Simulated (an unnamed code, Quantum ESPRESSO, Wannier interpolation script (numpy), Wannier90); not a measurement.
**TaW: spin Hall conductivity from Wannier functions**

How well does TaW turn a charge current into a spin current?

Method: PBE, plane waves, spinors with spin–orbit coupling; Wannier interpolation on the unnamed code's states.

### Step 1. Set-up

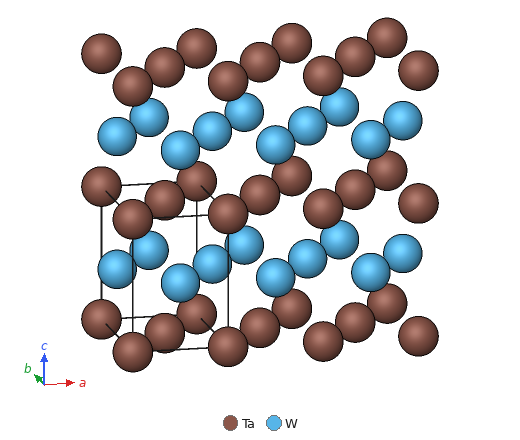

Start, viewed slightly off an axis; tantalum brown, tungsten blue. 3×1×2 cells are drawn. This picture shows the conventional cell, with its axes. Some periodic images of atoms are drawn too.

The cell is taken from the Materials Project. The cell comes from a database of computed structures and need not be a phase that has been made.

### Step 2. Self-consistent run

A spin Hall current needs spin–orbit coupling here, so the states are spinors from the start. The run fixes the density and the energy scale for the windows of the Wannier step. A path through the zone is solved too, as a test for the model.

File input.yaml:

```yaml
crystal:
  lattice:
    - [1.61412879, -2.3070255, 0.0]
    - [1.61412879, 2.3070255, 0.0]
    - [0.0, 0.0, 4.52139841]
  atoms:
    - { symbol: Ta, position: [0.0, 0.0, 0.0] }
    - { symbol: W, position: [0.5, 0.5, 0.5] }
kpoints:
  mp_grid: { grid: [8, 8, 5] }
  band_path:
    path:
      - [0.0, 0.0, 0.0]
      - [-0.5, 0.5, 0.0]
      - [-0.3723803206, 0.6276196794, 0.0]
      - [0.3723803206, 0.3723803206, 0.0]
      - [0.0, 0.0, 0.0]
      - [0.0, 0.0, 0.5]
    npoints: 15
scf:
  occupations: { method: fermi_dirac, width: 0.05 }
  n_extra_bands: 27
  max_iter: 120
hamiltonian:
  xc: pbe
magnetization:
  noncollinear: true
  spin_orbit: true
output:
  write_bands: true
  eigenvalues: true
checkpoint:
  write: ck
```

Started as:

```console
> dft run input.yaml --threads 2 --pin off --max-ram 6144MiB --backend cpu --events-out ev --progress --plain --runs-dir out
```

Numbers of over 12 decimals in the logs are rounded to 6 here.

Log:

```text
scf.n_extra_bands = 27 over 27 filled bands (N_el = 27.0): the run solves 54 bands
Engine: dft, aarch64-unknown-linux-gnu
Pseudopotentials: kind: paw_fr
Pseudopotential: Ta, paw_fr, valence charge 13, recommended cutoff 420 eV (normal), Ta.paw#standard-fr
Pseudopotential: W, paw_fr, valence charge 14, recommended cutoff 420 eV (normal), W.paw#standard-fr
Functional definition: PBE
  parameter kappa = 0.804
  parameter beta = 0.066725
  exchange = pbe_x(kappa = kappa, mu = beta*pi^2/3)
  correlation = pbe_c(beta = beta)
non-collinear run that drives no moment, with spin-orbit: no starting moment large enough to seed its density (crystal.atoms[].spin), no starting occupations that ask for one, no magnetisation constraint and no magnetic field, so the semilocal B_xc is pinned to zero
Crystal: 2 atoms, lattice volume = 33.674 Å³
Basis set: ecut = 420 eV, 649 PW (Γ)
Bands: 54, of which v1, the nominal top of the filled ones, is band 27 counted from 1 (26 counted from 0)
Symmetry: 8 space group operations + 8 with time reversal
Magnetic group: BNS 65.482 (UNI 580), of the structure as read, at distance tolerance 3.2e-5 Å
k-points: 63 of 320
Projection manifold: j_resolved (fully-relativistic pseudo-atomic orbitals)
Non-local potential: Ta, projectors of the file, l = 0: 3, l = 1: 4, l = 2: 4, l = 3: 2
Non-local potential: W, projectors of the file, l = 0: 3, l = 1: 4, l = 2: 4, l = 3: 2
PAW form: soft (Blöchl's): semilocal exchange-correlation on the pseudo side does not see the compensation charge
PAW one-centre angular grid: Ta, 590 points (default); XC on 64 Gauss nodes
PAW one-centre angular grid: W, 590 points (default); XC on 64 Gauss nodes
Initial density: superposition of atomic densities (chi_scale 0.1, normalization cell, long waves kept (reshape's long-wave potential 0.00 eV rms))
Initial wavefunctions: pseudopotential atomic-orbital guess
Functional: x = pbe(κ = 0.804, μ = 0.219515), c = pbe(β = 0.066725)
SCF iter   1: F=—  HF=-20367.483824 eV  |F-HF|=—  |Δ(HF+E_count)|=         —  Δρ=1.38e-1  dr2=2.08e1  dr2_m=0.00e0 (ungated)  ethr=3.10e-3  |M|=0.00e0 ∫|m|=0.00e0 μB  |m|>n=0.0e0 m-floor=0.0e0 τ_xc=0.0e0  β_m=0.30  ⟨swp⟩=5.4  Hψ=7529  notcnv=0  defer=540
preconditioner: auto → none  [metal: Δε(μ)=0.026 eV  Ē_g=13.006 eV  σ=0.050 eV  W_gap=0.13  n_scr=6 (ndim 8)  ℏωp=21.2 eV  f_vac=0.000  D(μ)=1.26/eV (n_scr^D=6)  sad-step TF]
SCF iter   2: F=—  HF=-20365.245028 eV  |F-HF|=—  |Δ(HF+E_count)|=    2.24e0  Δρ=7.48e-2  dr2=5.65e0  dr2_m=0.00e0 (ungated)  ethr=3.10e-3  |M|=0.00e0 ∫|m|=0.00e0 μB  |m|>n=0.0e0 m-floor=0.0e0 τ_xc=0.0e0  β_m=0.46  ⟨swp⟩=2.0  Hψ=2282  notcnv=0  defer=1210
SCF iter   3: F=—  HF=-20364.411767 eV  |F-HF|=—  |Δ(HF+E_count)|=   8.33e-1  Δρ=1.32e-2  dr2=4.16e-2  dr2_m=0.00e0 (ungated)  ethr=3.10e-3  |M|=0.00e0 ∫|m|=0.00e0 μB  |m|>n=0.0e0 m-floor=0.0e0 τ_xc=0.0e0  β_m=0.50  ⟨swp⟩=2.9  Hψ=2482  notcnv=0  defer=1216
SCF iter   4: F=—  HF=-20364.418453 eV  |F-HF|=—  |Δ(HF+E_count)|=   6.69e-3  Δρ=5.40e-3  dr2=3.85e-3  dr2_m=0.00e0 (ungated)  ethr=1.54e-4  |M|=0.00e0 ∫|m|=0.00e0 μB  |m|>n=0.0e0 m-floor=0.0e0 τ_xc=0.0e0  β_m=0.61  ⟨swp⟩=2.1  Hψ=1953  notcnv=0  defer=1226
SCF iter   5: F=—  HF=-20364.421236 eV  |F-HF|=—  |Δ(HF+E_count)|=   2.78e-3  Δρ=6.81e-4  dr2=1.28e-4  dr2_m=0.00e0 (ungated)  ethr=1.43e-5  |M|=0.00e0 ∫|m|=0.00e0 μB  |m|>n=0.0e0 m-floor=0.0e0 τ_xc=0.0e0  β_m=0.63  ⟨swp⟩=2.4  Hψ=1776  notcnv=0  defer=1226
SCF iter   6: F=—  HF=-20364.421273 eV  |F-HF|=—  |Δ(HF+E_count)|=   3.68e-5  Δρ=1.37e-4  dr2=2.66e-6  dr2_m=0.00e0 (ungated)  ethr=4.73e-7  |M|=0.00e0 ∫|m|=0.00e0 μB  |m|>n=0.0e0 m-floor=0.0e0 τ_xc=0.0e0  β_m=0.68  ⟨swp⟩=2.1  Hψ=1440  notcnv=0  defer=1226
SCF iter   7: F=—  HF=-20364.421269 eV  |F-HF|=—  |Δ(HF+E_count)|=   3.88e-6  Δρ=3.44e-5  dr2=8.98e-7  dr2_m=0.00e0 (ungated)  ethr=9.84e-9  |M|=0.00e0 ∫|m|=0.00e0 μB  |m|>n=0.0e0 m-floor=0.0e0 τ_xc=0.0e0  β_m=0.64  ⟨swp⟩=2.0  Hψ=2082  notcnv=0  defer=1226
SCF iter   8: F=-20364.421269 eV  HF=-20364.421269 eV  |F-HF|=2.78e-8  |Δ(HF+E_count)|=   1.15e-7  Δρ=7.31e-6  dr2=3.20e-8  dr2_m=0.00e0 (ungated)  ethr=3.70e-10  |M|=0.00e0 ∫|m|=0.00e0 μB  |m|>n=0.0e0 m-floor=0.0e0 τ_xc=0.0e0  ⟨swp⟩=8.8  Hψ=9029  notcnv=0
SCF 1 converged in 8 iterations: F = -20364.421269 eV  dr2 = 3.20e-8
  greatest PAW one-centre occupation: 1.000 electrons in one spin orbital (limit 2), on the W atom at site 1 (counted from 0), in its partial waves of l = 0
NSCF: frozen V_eff on 76 k-points
SCF converged after 8 iterations
Magnetization: |M| = 0.0000 μB,  M = (+0.0000, +0.0000, +0.0000) μB
Absolute magnetization: 0.0000 μB (∫|m|)
  site 0: m = (+0.0000, +0.0000, +0.0000) μB, |m| = 0.0000 μB  (R = 1.15 Å)
  site 1: m = (+0.0000, +0.0000, +0.0000) μB, |m| = 0.0000 μB  (R = 1.15 Å)
Free energy (F): -20364.421269 eV
Harris-Foulkes:  -20364.421269 eV  (|F-HF|=2.78e-8)
Internal energy: -20364.410827 eV  (E = F + TS)
E sigma→0 (E₀):  -20364.416048 eV
Entropy (-TS):   -0.010441 eV (-5.221 meV/atom)
Fermi energy:    20.323000 eV
--- Per-component energies (eV) ---
  E_band       = -190.818218
  E_kinetic    = 816.061606
  E_local      = -1154.273829  (includes V_loc(G=0)·N_el)
  E_nonlocal   = 8.042408
  E_hartree    = 409.441191
  E_xc         = -484.910842
  E_vxc        = -442.716147  (∫ρ·V_xc dr)
  E_paw        = -16999.657354  (= ΣΔE_a)
  E_vpaw       = -236.813152  (= ΣTr[D̂ρ^β])
  E_aug_tail   = 0.000082  (compensation charges beyond the density's cutoff)
  E_ewald      = -2959.114090
  E_smearing   = -0.010441  (= −TS)
  E_closure    = 0.000000  (closes the sum)
  Σ components = -20364.421269   (vs F -20364.421269, Δ=0.00e0)
--- Band table (eV; the first three rows and the last of 63) ---
  k-point 0: bands = [... 23 lower, 20.1132, 20.3072, 20.3072, 20.7974, 20.7974, 21.8826, 21.8826, 23.1571, ... 23 higher]
  k-point 1: bands = [... 23 lower, 20.1902, 20.3211, 20.3211, 20.8052, 20.8052, 20.8468, 20.8468, 22.9795, ... 23 higher]
  k-point 2: bands = [... 23 lower, 19.5120, 19.7936, 19.7936, 20.2334, 20.2334, 21.9188, 21.9188, 22.4714, ... 23 higher]
  k-point 62: bands = [... 23 lower, 18.6476, 19.7862, 19.7862, 21.3726, 21.3726, 22.0177, 22.0177, 22.7161, ... 23 higher]
```

Elapsed: 32 s, on 2 threads of Arm Neoverse N1, shared host; peak memory 0.52 GiB; 63 s of CPU time.

The column dr2 measures how far the density is from self-consistency, as an energy; F and HF (Harris–Foulkes) agree once it is small.

Read from the output:

* Fermi energy: 20.32 eV

The run, held to time reversal, converged; its Fermi energy lies at 20.32 eV on this program's zero.

### Step 3. Wannier functions

Hall sums need up to millions of k-points, far too many to solve directly. Wannier functions carry the Hamiltonian from a coarse mesh to any point. States in the frozen window are kept exactly on the mesh, and the wide outer window gives the s and p orbitals states to project on.

Trial orbitals: Ta 6s, Ta 6p, Ta 5d, W 6s, W 6p and W 5d (36 spinor functions). The windows are counted from the Fermi energy of the run before: outer to 37.9 eV above it, frozen to 3.0 eV.

input.yaml, the sections that differ from step 2:

```yaml
kpoints:
  mp_grid: { grid: [8, 8, 5] }
checkpoint:
  read: ck
output:
  wannier:
    kmesh: [5, 5, 3]
    projections:
      - { species: Ta, l: s, shell: 6 }
      - { species: Ta, l: p, shell: 6 }
      - { species: Ta, l: d, shell: 5 }
      - { species: W, l: s, shell: 6 }
      - { species: W, l: p, shell: 6 }
      - { species: W, l: d, shell: 5 }
    seedname: w
    disentanglement: { window: [11.75, 58.2], frozen_window: [11.75, 23.32] }
# crystal, scf, hamiltonian, magnetization: as in step 2
```

Log:

```text
Ta: the file doesn't list 6p, so it is added from the neutral free atom; the dataset's partial waves leave at most 8.4e-4 of an orbital's norm unspanned inside its sphere
W: the file doesn't list 6p, so it is added from the neutral free atom; the dataset's partial waves leave at most 4.2e-4 of an orbital's norm unspanned inside its sphere
[...]
Crystal: 2 atoms, lattice volume = 33.674 Å³
Basis set: ecut = 420 eV, 649 PW (Γ)
Bands: 54, of which v1, the nominal top of the filled ones, is band 27 counted from 1 (26 counted from 0)
Symmetry: 8 space group operations + 8 with time reversal
[...]
k-points: 63 of 320
Projection manifold: j_resolved (fully-relativistic pseudo-atomic orbitals)
[...]
Stability of the state it starts from, as read at its close in the noncollinear treatment: not read negative (Ritz values of 1 − χ₀K, real part plus size of imaginary part, from 0.97 to 1.1, by its mixing steps under the symmetry group of the SCF that read it)
[...]
iter 1 solved again at ethr=1.32e-7 eV; its pass at ethr=3.10e-3 eV (dr2=3.57e-5 eV) is discarded
[...]
SCF iter   2: F=-20364.421269 eV  HF=-20364.421269 eV  |F-HF|=4.01e-8  |Δ(HF+E_count)|=   4.67e-7  Δρ=6.97e-6  dr2=4.42e-8  dr2_m=0.00e0 (ungated)  ethr=1.21e-10  |M|=0.00e0 ∫|m|=0.00e0 μB  |m|>n=0.0e0 m-floor=0.0e0 τ_xc=0.0e0  ⟨swp⟩=6.2  Hψ=5775  notcnv=0
SCF 1 converged in 2 iterations: F = -20364.421269 eV  dr2 = 4.42e-8
[...]
NSCF: frozen V_eff on 21 k-points
the Wannier pass solved 21 of the 75 points of its mesh, and has the states at the others by symmetry: states obtained by the crystal's operations at points that were solved too leave a residual of 5.23e-13 eV (read by the count's bands and the next), within 1.11e-5 eV
[...]
SCF converged after 2 iterations
Magnetization: |M| = 0.0000 μB,  M = (+0.0000, +0.0000, +0.0000) μB
Absolute magnetization: 0.0000 μB (∫|m|)
  site 0: m = (+0.0000, +0.0000, +0.0000) μB, |m| = 0.0000 μB  (R = 1.15 Å)
  site 1: m = (+0.0000, +0.0000, +0.0000) μB, |m| = 0.0000 μB  (R = 1.15 Å)
Free energy (F): -20364.421269 eV
[...]
Internal energy: -20364.410827 eV  (E = F + TS)
E sigma→0 (E₀):  -20364.416048 eV
Entropy (-TS):   -0.010442 eV (-5.221 meV/atom)
Fermi energy:    20.322986 eV
[...]
--- Band table (eV; the first three rows and the last of 63) ---
  k-point 0: bands = [... 23 lower, 20.1132, 20.3072, 20.3072, 20.7973, 20.7973, 21.8826, 21.8826, 23.1572, ... 23 higher]
  k-point 1: bands = [... 23 lower, 20.1902, 20.3210, 20.3210, 20.8052, 20.8052, 20.8468, 20.8468, 22.9796, ... 23 higher]
  k-point 2: bands = [... 23 lower, 19.5120, 19.7935, 19.7935, 20.2333, 20.2333, 21.9189, 21.9189, 22.4716, ... 23 higher]
  k-point 62: bands = [... 23 lower, 18.6476, 19.7863, 19.7863, 21.3727, 21.3727, 22.0177, 22.0177, 22.7161, ... 23 higher]
```

It took 80 s on 2 threads; peak memory 0.78 GiB.

The run wrote the overlaps, projections and energies for the next step.

### Step 4. Interpolation on dense meshes

The spin Berry curvature peaks sharply where spin–orbit coupling splits states near the Fermi energy, so the sum is repeated on finer meshes, and a temperature smooths the occupation step.

A script picks the subspace from the projections, lowers the spread by a short descent, and takes spin and orbital operators from the orthonormalised projections. Pairs of states closer than 0.02 eV are damped in the spin and orbital sums (the key broadening serves the optics alone). Meshes are rounded to multiples of the Wannier mesh, and the results are averaged over the point group, which imposes its zeros and equalities. The tops of the windows are set anew from the energies on the Wannier mesh. 

File berry.in:

```
seed = w
model = projections
fermi_energy = 20.32300
temperature = 100
threads = 2
electrons = 11
meshes = 20 20 12  40 40 24  60 60 36
reduce_mesh = true
outer_window = 11.75 57.14
frozen_window = 11.75 23.32
subspace_iterations = 15
spread_steps = 150
start = atomic
broadening = 0.1
bands_file = bands.tsv
path = 0 0 0  -0.5 0.5 0  -0.37238032 0.62761968 0  0.37238032 0.37238032 0  0 0 0  0 0 0.5
check_window = 1.5
```

Started as:

```console
> python berry.py berry.in
```

Log:

```text
Wannier interpolation of Berry-phase quantities

 bands 86, functions 36, k-points 75 (5 5 3), neighbours 8
 states in the outer window: 60 to 68; frozen: 10 to 18
 subspace: Omega_I = 35.7737 A^2 after 15 iterations; least singular value of the projections 4.81e-02; spread descent 150 steps; share on the trial orbitals 0.9900
 total spread 43.7196 A^2
   n      centre (A)                     spread (A^2)
   1   -0.0015   -0.0108    0.0009     1.0453
   2    0.0045   -0.6590   -0.5970     1.3313
   3   -0.0005    0.6321   -0.6080     1.3289
   4    0.0018   -0.5829    0.6312     1.3405
   5   -0.8874   -0.0005   -0.0008     1.3116
   6   -0.8852   -0.0013   -0.0036     1.3165
[...]
sums are averaged over 16 operations of the point group (8 with time reversal)
 Fermi level of the model for 11 electrons at 100 K: 20.2654 eV (-58 meV from the typed one)

 bands on the path within 1.5 eV of the Fermi level: miss against the run's own, r.m.s. 45.7 meV, largest 203 meV (730 levels)
 model ready after 46 s

 anomalous Hall conductivity at the Fermi level (S/cm)
   mesh            T = 0: yz          zx          xy    |  T: yz          zx          xy       seconds   points summed
   20   20   12          0.0         0.0         0.0  |         0.0         0.0         0.0      12.2      4800
   40   40   24          0.0         0.0         0.0  |         0.0         0.0         0.0      21.3      7875
   60   60   36          0.0         0.0         0.0  |         0.0         0.0         0.0      57.1     22575
 mesh 20 20 12: spin Hall z:xy x:yz y:zx    -484.1    -587.4    -483.1; orbital    4039.9    4509.5    4406.1; Nernst   0.000   0.000   0.000
 mesh 40 40 24: spin Hall z:xy x:yz y:zx    -501.1    -605.6    -517.9; orbital    4076.8    4573.0    4380.1; Nernst   0.000   0.000   0.000
 mesh 60 60 36: spin Hall z:xy x:yz y:zx    -519.8    -590.0    -509.7; orbital    4086.6    4570.4    4389.5; Nernst   0.000   0.000   0.000
 largest part removed by the averaging on the shifted mesh 20 20 12 (noise of model and mesh): ahc 4, shc 69, ohc 96

 at the Fermi level, T = 100 K: states below 10.999, density of states 1.532 /eV a cell
[...]
plasma energies xx yy zz (eV):    7.667    7.479    7.477
[...]
spin Hall conductivity ((hbar/e) S/cm); rows current, columns field
   x         0.0        0.0        0.0
             0.0        0.0     -590.0
             0.0      512.9        0.0
   y         0.0        0.0      692.4
             0.0        0.0        0.0
          -509.7        0.0        0.0
   z         0.0     -519.8        0.0
           756.6        0.0        0.0
             0.0        0.0        0.0
 orbital (atom-centred) Hall conductivity ((hbar/e) S/cm); rows current, columns field
   x         0.0        0.0        0.0
             0.0        0.0     4570.4
             0.0    -4772.5        0.0
   y         0.0        0.0    -4267.8
             0.0        0.0        0.0
          4389.5        0.0        0.0
   z         0.0     4086.6        0.0
         -4408.2        0.0        0.0
             0.0        0.0        0.0
[...]
done after 136 s
```

Run time: 2.3 min. Hardware: 2 threads; peak memory 0.44 GiB.

Counting electrons on the dense mesh moves the Fermi energy by -58 meV from the typed one; the mesh and smearing of the self-consistent run and the miss of the model all enter. All sums of the script use the moved value.

The model follows the run's bands within 1.5 eV of the Fermi energy to 46 meV r.m.s. and 203 meV at worst, inside the 50 and 400 meV that were set as limits.

Wannier model against the run's bands. The electronic bands at the labelled points (eV, zero at the Fermi level of the self-consistent run; # counts the bands kept):

```csv
point,#7,#8,#9,#10,#11,#12,#13,#14
Γ,-0.21,-0.21,-0.02,-0.02,0.47,0.47,1.56,1.56
Y,-2.32,-2.32,1.00,1.01,3.52,3.52,4.79,4.80
C0,-2.35,-2.34,-0.26,-0.26,2.70,2.70,3.40,3.40
Σ0,-2.35,-2.35,-0.27,-0.26,2.70,2.70,3.40,3.40
Γ,-0.21,-0.21,-0.02,-0.02,0.47,0.47,1.56,1.56
Z,-0.93,-0.89,-0.67,-0.67,-0.21,-0.19,2.00,2.00
```

The same for DFT:

```csv
point,#7,#8,#9,#10,#11,#12,#13,#14
Γ,-0.21,-0.21,-0.02,-0.02,0.47,0.47,1.56,1.56
Y,-2.29,-2.29,1.21,1.21,3.48,3.48,4.58,4.58
C0,-2.32,-2.32,-0.32,-0.32,2.62,2.62,3.34,3.34
Σ0,-2.32,-2.32,-0.32,-0.32,2.62,2.62,3.34,3.34
Γ,-0.21,-0.21,-0.02,-0.02,0.47,0.47,1.56,1.56
Z,-0.93,-0.93,-0.67,-0.67,-0.18,-0.18,2.00,2.00
```

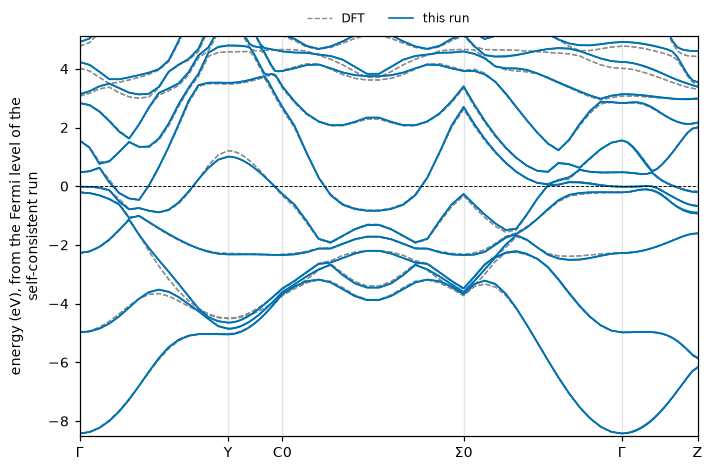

Electronic bands along the path; dashed: DFT.

On the meshes from coarse to fine the spin Hall component z:xy at 100 K reads -484, -501 and -520 (hbar/e) S/cm. The last step changes it by about 4 %, in the same direction as the step before and not much less, so it is still drifting.

T = 100 K, mesh [60, 60, 36]. Spin Hall conductivity against shift of the Fermi energy, zero at the neutral filling; values in (hbar/e) S/cm:

```csv
shift of the Fermi energy (eV),z:xy,x:yz,y:zx
-1.4,-619,-404,-448
-1.2,-639,-688,-902
-1.0,-382,-682,-861
-0.8,-52.4,-288,36.7
-0.6,-464,-171,-138
-0.4,-697,-172,-144
-0.2,-518,-215,-282
0.0,-520,-590,-510
0.2,-849,-858,-905
0.4,-977,-992,-1122
0.6,-910,-915,-1035
0.8,-924,-712,-770
1.0,-912,-798,-976
1.2,-719,-779,-777
1.4,-617,-713,-712
```

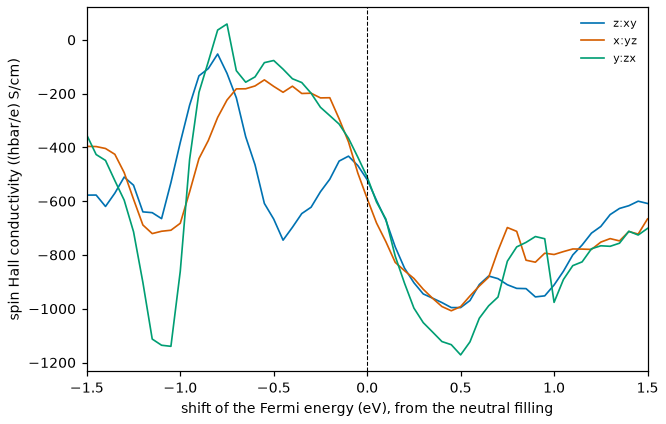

Spin Hall conductivity, plotted against shift of the Fermi energy.

[end of part 1 of 2]

[Logs and program files are shortened in this print: banners, set-up blocks, solver, clock and traceback lines can be left out without a mark of their own.]

[Logs are printed without paths, hosts, clocks, repeated set-up lines and the standing remarks that a program may print on its own settings, such as how far it seeks lower states.]

[Hosts, paths, dates, database ids (printed as entryN), source tags and the programs' standing remarks are cut or masked in the printed files.]

[Where a cell is said to come from a database of computed structures, the database is the Materials Project.]

[Lattice constants of own cells that a recipe calls measured were typed without a cited source.]

[This study's Quantum ESPRESSO runs used version 7.5.]
